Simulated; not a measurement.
**Geometry relaxation of Al9Ru6N (part 1 of 3)**

System: Al9Ru6N (slab, 16 atoms in the cell).
Method: DFT PBE, scalar-relativistic, plane waves, PAW, no spin polarisation.

The structure derives from a Materials Project entry. The input holds or restrains some coordinates. Forces given for the steps count only the free coordinates. It belongs to a series of runs on one base structure; here: N put at a bridge Al-Al site. Figures and captions count atoms from 1; the log counts them from 0 in places.

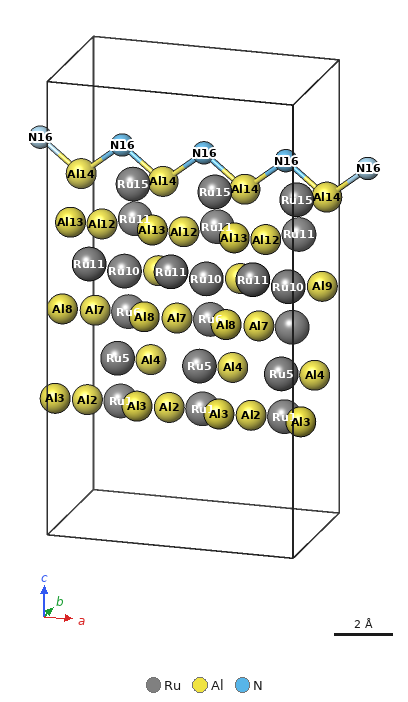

Fig. 1: The input geometry (ball-and-stick view of the 3 × 1 repeat of the cell, with the vacuum cut short, seen slightly off an axis; neighbours outside the cell are drawn fainter; atoms are numbered from 1 in the order of the input). An atom can appear more than once, as a periodic image.

Summary

```csv
quantity,value
outcome,converged under the restraints of the input
electrons treated,128
free energy,−40496.6996 eV
"work function, top face",4.41 eV
"work function, bottom face",3.94 eV
Fermi energy,2.248 eV
gap on the k-point mesh,none (metallic)
final volume,625.42 Å³
work function (upper face),4.41 eV
"largest force (length of the vector) at the end, held atoms and coordinates included",1.239 eV/Å
hardware,"2 threads of AMD EPYC (Zen 3), 32 GiB of memory available, shared host"
wall time,12 min (CPU time 24 min)
peak memory,1.4 GiB
```

Remarks

Warnings of the run: the exchange-correlation potential is rough where the density is thin.

The input
```yaml
crystal:
  lattice:
    - [3.1015629164, 0.0, 0.0]
    - [-1.5507814582, 7.3453579744, 0.0]
    - [0.0, 0.0, 27.4523326558]
  atoms:
    - { symbol: Ru, position: [0.4210253744, 0.8420507488, 0.3096276045] }
    - { symbol: Al, position: [0.2298244163, 0.4596488325, 0.3317276279] }
    - { symbol: Al, position: [0.0445733492, 0.0891466984, 0.3531399311] }
    - { symbol: Al, position: [0.8593222821, 0.7186445642, 0.3745522343] }
    - { symbol: Ru, position: [0.668121324, 0.336242648, 0.3966522576] }
    - { symbol: Ru, position: [0.4655987236, 0.9311974472, 0.4200608965] }
    - { symbol: Al, position: [0.2743977654, 0.5487955309, 0.4421609197] }
    - { symbol: Al, position: [0.0861469816, 0.1719748991, 0.463934981] }
    - { symbol: Al, position: [0.9036796519, 0.8068425567, 0.4844614334] }
    - { symbol: Ru, position: [0.7077238586, 0.4148400664, 0.5048238177] }
    - { symbol: Ru, position: [0.5048824873, 0.0089690338, 0.5355060167] }
    - { symbol: Al, position: [0.3139036712, 0.6271150248, 0.5492553466] }
    - { symbol: Al, position: [0.1328645266, 0.2651219109, 0.5707095478] }
    - { symbol: Al, position: [0.9294978828, 0.8579444961, 0.5967513513] }
    - { symbol: Ru, position: [0.7567454205, 0.5130393047, 0.6116918281] }
    - { symbol: "N", position: [0.4294978828, 0.8579444961, 0.638647643] }
basis:
  ecutwfc: 420
kpoints:
  mp_grid: { grid: [10, 4, 1] }
hamiltonian:
  xc: pbe
scf:
  occupations: { method: gaussian, width: 0.1 }
output:
  forces: true
  eigenvalues: true
  write_density: true
  write_potential: true
  elf: true
  volumetric_format: npy
relax:
  adjacent_minimum: "off"
  f_tol: 0.03
  max_steps: 70
  constraints: [{ sites: [0, 1, 2, 3, 4, 5, 6] }]
efield:
  axis: 3
  dipole_correction: true
  ramp_width: 0.04
```

Launched with:
```bash
dft run input.yaml --threads 2 --pin off --max-ram 5120MiB --backend cpu --events-out ev --progress --plain --runs-dir out
```

Log
```
Engine: dft, x86_64-unknown-linux-gnu
Pseudopotentials: kind: paw
Pseudopotential: Ru, paw, valence charge 16, recommended cutoff 420 eV (normal), Ru.paw
Pseudopotential: Al, paw, valence charge 3, recommended cutoff 420 eV (normal), Al.paw
Pseudopotential: N, paw, valence charge 5, recommended cutoff 420 eV (normal), N.paw
Functional definition: PBE
  parameter kappa = 0.804
  parameter beta = 0.06672455060314922
  exchange = pbe_x(kappa = kappa, mu = beta*pi^2/3)
  correlation = pbe_c(beta = beta)
Crystal: 16 atoms, lattice volume = 625.422 Å³
Basis set: ecut = 420 eV, 12219 PW (Γ), exchange–correlation on 48×108×384 points (8 copies of the dense FFT grid, shifted against one another)
Bands: 80, of which v1, the nominal top of the filled ones, is band 64 counted from 1 (63 counted from 0)
Symmetry: 1 space group operations
Space group: P1 (ITA 1), of the structure as read, at distance tolerance 8.6e-5 Å
k-points: 22 of 40 (time reversal used)
Non-local potential: Ru, projectors of the file, l = 0: 3, l = 1: 2, l = 2: 2, l = 3: 1
Non-local potential: Al, projectors of the file, l = 0: 2, l = 1: 2, l = 2: 1
Non-local potential: N, projectors of the file, l = 0: 2, l = 1: 2, l = 2: 1
PAW form: soft (Blöchl's): semilocal exchange-correlation on the pseudo side does not see the compensation charge
PAW one-centre angular grid: Ru, 590 points (default); XC on 64 Gauss nodes
PAW one-centre angular grid: Al, 110 points (default); XC on 64 Gauss nodes
PAW one-centre angular grid: N, 110 points (default); XC on 64 Gauss nodes
Initial density: superposition of atomic densities (neutral atoms: chi_scale 0, normalization atom), corrected by the library's trained network
Initial wavefunctions: pseudopotential atomic-orbital guess
Functional: x = pbe(κ = 0.804, μ = 0.2195149727645171), c = pbe(β = 0.06672455060314922)
SCF iter   1: F=—  HF=-40495.007297 eV  |F-HF|=—  |Δ(HF+E_count)|=         —  Δρ=5.88e-3  dr2=1.03e0  ethr=1.77e-3  p=-0.206 e·Å  D=-5.97e-2 V/Å  ΔV_dip=1.64 eV  dr2_dipole=3.72e-1  V_vac-E_F(+/−)=5.67/4.03 eV  ⟨swp⟩=9.0  Hψ=8832  notcnv=0  defer=12
efield: sawtooth ramp at fractional position 0.9541 (placed from the atoms, in the widest stretch of the axis that holds none; the zero of the levels goes with the place), width 0.0400; the density the first Hamiltonian is built on has a dipole p = -0.206 e·Å; the dipole correction subtracts the counter field D = -5.97e-2 V/Å, which shifts the + side's vacuum level by +1.64 eV against the − side's; the planar-averaged density in the ramp window peaks in size at 4.6e-6 e/Å³
preconditioner: auto → LDOS  [metal: Δε(μ)=0.061 eV  Ē_g=5.524 eV  σ=0.100 eV  W_gap=0.33  n_scr=86 (ndim 8)  ℏωp=13.3 eV  f_vac=0.577  D(μ)=9.05/eV (n_scr^D=40)  β→1.0]
SCF iter   2: F=—  HF=-40494.988014 eV  |F-HF|=—  |Δ(HF+E_count)|=   1.93e-2  Δρ=2.77e-3  dr2=1.35e-1  ethr=8.03e-4  p=-0.193 e·Å  D=-5.60e-2 V/Å  ΔV_dip=1.54 eV  dr2_dipole=2.47e-2  V_vac-E_F(+/−)=5.47/3.93 eV  ⟨swp⟩=2.0  Hψ=2207  notcnv=0  defer=143
SCF iter   3: F=—  HF=-40494.982545 eV  |F-HF|=—  |Δ(HF+E_count)|=   5.47e-3  Δρ=9.61e-4  dr2=1.56e-2  ethr=1.06e-4  p=-0.196 e·Å  D=-5.67e-2 V/Å  ΔV_dip=1.56 eV  dr2_dipole=8.76e-4  V_vac-E_F(+/−)=5.50/3.95 eV  ⟨swp⟩=2.0  Hψ=2460  notcnv=0  defer=143
SCF iter   4: F=—  HF=-40494.981597 eV  |F-HF|=—  |Δ(HF+E_count)|=   9.48e-4  Δρ=4.01e-4  dr2=2.75e-3  ethr=1.21e-5  p=-0.195 e·Å  D=-5.64e-2 V/Å  ΔV_dip=1.55 eV  dr2_dipole=1.86e-4  V_vac-E_F(+/−)=5.49/3.94 eV  ⟨swp⟩=2.9  Hψ=3088  notcnv=0  defer=142
SCF iter   5: F=—  HF=-40494.981706 eV  |F-HF|=—  |Δ(HF+E_count)|=   1.10e-4  Δρ=1.60e-4  dr2=3.09e-4  ethr=2.15e-6  p=-0.194 e·Å  D=-5.62e-2 V/Å  ΔV_dip=1.54 eV  dr2_dipole=3.38e-6  V_vac-E_F(+/−)=5.48/3.94 eV  ⟨swp⟩=2.4  Hψ=2545  notcnv=0  defer=112
SCF iter   6: F=—  HF=-40494.981818 eV  |F-HF|=—  |Δ(HF+E_count)|=   1.11e-4  Δρ=6.72e-5  dr2=6.01e-5  ethr=2.42e-7  p=-0.194 e·Å  D=-5.61e-2 V/Å  ΔV_dip=1.54 eV  dr2_dipole=2.51e-6  V_vac-E_F(+/−)=5.47/3.94 eV  ⟨swp⟩=2.2  Hψ=2399  notcnv=0  defer=108
SCF iter   7: F=-40494.981853 eV  HF=-40494.981850 eV  |F-HF|=2.97e-6  |Δ(HF+E_count)|=   3.20e-5  Δρ=2.54e-5  dr2=6.92e-6  ethr=1.76e-8  p=-0.193 e·Å  D=-5.60e-2 V/Å  ΔV_dip=1.54 eV  dr2_dipole=6.42e-8  V_vac-E_F(+/−)=5.47/3.94 eV  ⟨swp⟩=28.6  Hψ=21094  notcnv=0
SCF 1 converged in 7 iterations: F = -40494.981853 eV  dr2 = 6.92e-6
  Residual-converged pass: ⟨swp⟩=1.1  Hψ=1850  notcnv=0  max |occ|·‖R‖ = 7.0e-9 eV (tolerance 1.0e-8 eV)  dr2=6.92e-6  dr2_onsite=1.43e-7  max |Δocc| = 1.6e-10
  greatest PAW one-centre occupation: 0.999 electrons in one spin orbital (limit 2), on the Ru atom at site 14 (counted from 0), in its partial waves of l = 0
relax step   1: F+E_penalty+E_count = -40494.98185252 eV  Δ(F+E_penalty+E_count) = +0.000e0 eV  max|allowed force component| = 2.960e0 eV/Å  Δτ_max = 0.0000 Å  (7 SCF iters, dr2 threshold 2.25e-5 eV, accepted)
Initial density: handed on by an earlier stage of this run
Initial wavefunctions: those handed on with the density
iter 1 solved again at ethr=3.79e-4 eV; its pass at ethr=3.10e-3 eV (dr2=4.85e-1 eV) is discarded
SCF iter   1: F=—  HF=-40495.444308 eV  |F-HF|=—  |Δ(HF+E_count)|=         —  Δρ=9.05e-3  dr2=5.60e-1  ethr=3.79e-4  p=-0.193 e·Å  D=-5.60e-2 V/Å  ΔV_dip=1.54 eV  dr2_dipole=2.93e-2  V_vac-E_F(+/−)=5.49/3.95 eV  ⟨swp⟩=2.0  Hψ=6073  notcnv=0  defer=147
efield: sawtooth ramp at fractional position 0.9541 (handed on by an earlier solve), width 0.0400; the density the first Hamiltonian is built on has a dipole p = -0.193 e·Å; the dipole correction subtracts the counter field D = -5.60e-2 V/Å, which shifts the + side's vacuum level by +1.54 eV against the − side's; the planar-averaged density in the ramp window peaks in size at 3.7e-7 e/Å³
eigensolver tolerance schedule calibrated: the retry pair's looser diagonalisation under-reported the residual by θ = 0.13 (0.15/decade); ethr = c·dr2/N_el runs at the constant in force after the calibration composes with the one it found (an armed cap, an earlier calibration), c = 4.6e-2
preconditioner: auto → LDOS  [metal: Δε(μ)=0.039 eV  Ē_g=5.563 eV  σ=0.100 eV  W_gap=0.21  n_scr=86 (ndim 8)  ℏωp=13.3 eV  f_vac=0.579  D(μ)=9.09/eV (n_scr^D=40)  β→1.0]
SCF iter   2: F=—  HF=-40495.368383 eV  |F-HF|=—  |Δ(HF+E_count)|=   7.59e-2  Δρ=3.47e-3  dr2=9.80e-2  ethr=2.03e-4  p=-0.189 e·Å  D=-5.48e-2 V/Å  ΔV_dip=1.50 eV  dr2_dipole=1.64e-2  V_vac-E_F(+/−)=5.43/3.92 eV  ⟨swp⟩=2.7  Hψ=3035  notcnv=0  defer=147
SCF iter   3: F=—  HF=-40495.370460 eV  |F-HF|=—  |Δ(HF+E_count)|=   2.08e-3  Δρ=1.25e-3  dr2=2.18e-2  ethr=3.55e-5  p=-0.185 e·Å  D=-5.36e-2 V/Å  ΔV_dip=1.47 eV  dr2_dipole=2.17e-4  V_vac-E_F(+/−)=5.41/3.94 eV  ⟨swp⟩=2.2  Hψ=2766  notcnv=0  defer=147
SCF iter   4: F=—  HF=-40495.369010 eV  |F-HF|=—  |Δ(HF+E_count)|=   1.45e-3  Δρ=6.70e-4  dr2=6.27e-3  ethr=7.89e-6  p=-0.186 e·Å  D=-5.39e-2 V/Å  ΔV_dip=1.48 eV  dr2_dipole=1.48e-4  V_vac-E_F(+/−)=5.41/3.93 eV  ⟨swp⟩=3.0  Hψ=3369  notcnv=0  defer=147
SCF iter   5: F=—  HF=-40495.368783 eV  |F-HF|=—  |Δ(HF+E_count)|=   2.27e-4  Δρ=2.80e-4  dr2=1.25e-3  ethr=2.27e-6  p=-0.186 e·Å  D=-5.37e-2 V/Å  ΔV_dip=1.48 eV  dr2_dipole=1.64e-4  V_vac-E_F(+/−)=5.41/3.93 eV  ⟨swp⟩=2.2  Hψ=2588  notcnv=0  defer=147
SCF iter   6: F=—  HF=-40495.368893 eV  |F-HF|=—  |Δ(HF+E_count)|=   1.10e-4  Δρ=8.52e-5  dr2=1.32e-4  ethr=4.55e-7  p=-0.185 e·Å  D=-5.36e-2 V/Å  ΔV_dip=1.47 eV  dr2_dipole=2.74e-5  V_vac-E_F(+/−)=5.41/3.93 eV  ⟨swp⟩=2.0  Hψ=2396  notcnv=0  defer=147
SCF iter   7: F=-40495.368941 eV  HF=-40495.368942 eV  |F-HF|=8.92e-7  |Δ(HF+E_count)|=   4.88e-5  Δρ=2.45e-5  dr2=1.09e-5  ethr=3.63e-8  p=-0.185 e·Å  D=-5.35e-2 V/Å  ΔV_dip=1.47 eV  dr2_dipole=3.29e-6  V_vac-E_F(+/−)=5.40/3.93 eV  ⟨swp⟩=25.6  Hψ=20395  notcnv=0
SCF 2 converged in 7 iterations: F = -40495.368941 eV  dr2 = 1.09e-5
[... from here on the iterations of each SCF are left out, up to the last one ...]
relax step   2: F+E_penalty+E_count = -40495.36894068 eV  Δ(F+E_penalty+E_count) = -3.871e-1 eV  max|allowed force component| = 1.849e0 eV/Å  Δτ_max = 0.1706 Å  (7 SCF iters, dr2 threshold 1.00e-4 eV, accepted)
efield: sawtooth ramp at fractional position 0.9541 (handed on by an earlier solve), width 0.0400; the density the first Hamiltonian is built on has a dipole p = -0.185 e·Å; the dipole correction subtracts the counter field D = -5.35e-2 V/Å, which shifts the + side's vacuum level by +1.47 eV against the − side's; the planar-averaged density in the ramp window peaks in size at 3.0e-7 e/Å³
preconditioner: auto → LDOS  [metal: Δε(μ)=0.036 eV  Ē_g=5.605 eV  σ=0.100 eV  W_gap=0.20  n_scr=86 (ndim 8)  ℏωp=13.3 eV  f_vac=0.579  D(μ)=8.62/eV (n_scr^D=34)  β→1.0]
SCF 3 converged in 6 iterations: F = -40495.760339 eV  dr2 = 8.84e-5
relax step   3: F+E_penalty+E_count = -40495.76033883 eV  Δ(F+E_penalty+E_count) = -3.914e-1 eV  max|allowed force component| = 1.063e0 eV/Å  Δτ_max = 0.1906 Å  (6 SCF iters, dr2 threshold 1.00e-4 eV, accepted)
efield: sawtooth ramp at fractional position 0.9541 (handed on by an earlier solve), width 0.0400; the density the first Hamiltonian is built on has a dipole p = -0.157 e·Å; the dipole correction subtracts the counter field D = -4.53e-2 V/Å, which shifts the + side's vacuum level by +1.24 eV against the − side's; the planar-averaged density in the ramp window peaks in size at 1.2e-6 e/Å³
preconditioner: auto → LDOS  [metal: Δε(μ)=0.039 eV  Ē_g=5.640 eV  σ=0.100 eV  W_gap=0.21  n_scr=86 (ndim 8)  ℏωp=13.3 eV  f_vac=0.579  D(μ)=7.13/eV (n_scr^D=34)  β→1.0]
SCF 4 converged in 7 iterations: F = -40496.102898 eV  dr2 = 1.58e-5
relax step   4: F+E_penalty+E_count = -40496.10289762 eV  Δ(F+E_penalty+E_count) = -3.426e-1 eV  max|allowed force component| = 1.260e0 eV/Å  Δτ_max = 0.1950 Å  (7 SCF iters, dr2 threshold 1.00e-4 eV, accepted)
efield: sawtooth ramp at fractional position 0.9541 (handed on by an earlier solve), width 0.0400; the density the first Hamiltonian is built on has a dipole p = -0.120 e·Å; the dipole correction subtracts the counter field D = -3.46e-2 V/Å, which shifts the + side's vacuum level by +0.95 eV against the − side's; the planar-averaged density in the ramp window peaks in size at 6.4e-7 e/Å³
preconditioner: auto → LDOS  [metal: Δε(μ)=0.035 eV  Ē_g=5.683 eV  σ=0.100 eV  W_gap=0.20  n_scr=86 (ndim 8)  ℏωp=13.3 eV  f_vac=0.580  D(μ)=7.04/eV (n_scr^D=30)  β→1.0]
SCF 5 converged in 5 iterations: F = -40496.430263 eV  dr2 = 7.54e-5
relax step   5: F+E_penalty+E_count = -40496.43026268 eV  Δ(F+E_penalty+E_count) = -3.274e-1 eV  max|allowed force component| = 1.276e0 eV/Å  Δτ_max = 0.1907 Å  (5 SCF iters, dr2 threshold 1.00e-4 eV, accepted)
efield: sawtooth ramp at fractional position 0.9541 (handed on by an earlier solve), width 0.0400; the density the first Hamiltonian is built on has a dipole p = -0.082 e·Å; the dipole correction subtracts the counter field D = -2.38e-2 V/Å, which shifts the + side's vacuum level by +0.65 eV against the − side's; the planar-averaged density in the ramp window peaks in size at 9.6e-7 e/Å³
preconditioner: auto → LDOS  [metal: Δε(μ)=0.008 eV  Ē_g=5.735 eV  σ=0.100 eV  W_gap=0.04  n_scr=86 (ndim 8)  ℏωp=13.3 eV  f_vac=0.580  D(μ)=7.74/eV (n_scr^D=34)  β→1.0]
SCF 6 converged in 5 iterations: F = -40496.642380 eV  dr2 = 8.32e-5
```
